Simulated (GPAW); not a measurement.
# BaF₂: electron bands

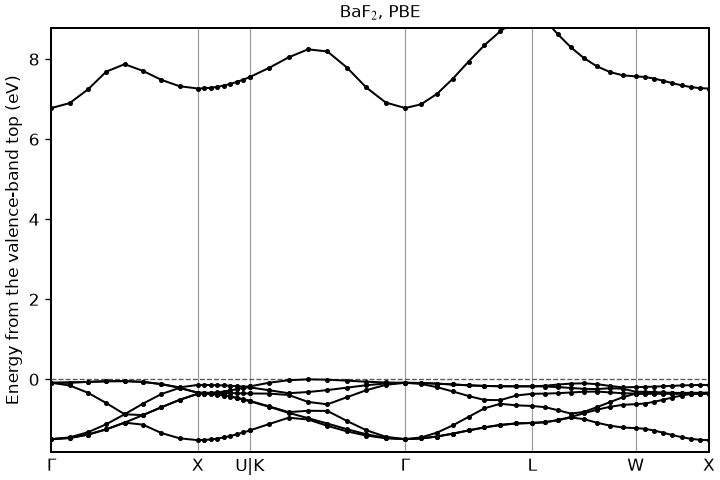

Frankdicksonite (BaF₂), cubic, space group Fm3̄m (No. 225); a = 6.200 Å. The bands below were taken from a PBE calculation by GPAW (a plane-wave cutoff of 600 eV). Dots are the computed points. Zero is the top of the valence band.

Along this path the valence-band top lies between K and Γ (about 37 % of the way from K) and the conduction-band bottom at Γ. The gap between them is 6.78 eV and indirect; the smallest vertical gap is 6.87 eV, at Γ. The uppermost set of filled bands, six in number, spans 1.5 eV on these lines. PBE as a rule gives too small a gap, so the measured one is probably larger. Spin–orbit coupling isn't included.

| point | highest filled (eV) | lowest empty (eV) | difference (eV) |
| --- | --- | --- | --- |
| Γ | −0.09 | 6.78 | 6.87 |
| X | −0.14 | 7.27 | 7.41 |
| U | −0.18 | 7.55 | 7.73 |
| K | −0.18 | 7.55 | 7.73 |
| L | −0.17 | 9.12 | 9.30 |
| W | −0.19 | 7.57 | 7.76 |

Some of these levels lie outside the frame of the plot.

Wall times in the study that this comes from, which may hold more runs than are used here (GPAW, PBE, BaF2, 3 atoms, cutoff 600 eV), all on 4 MPI ranks of Arm Neoverse V1, shared host:

| run | k-mesh | wall time |
| --- | --- | --- |
| SCF | 6×6×6 | 6.3 s |
| bands | – | 10 s |

Each time is that of one step. Some steps read the files of earlier runs, which need not all be listed here.
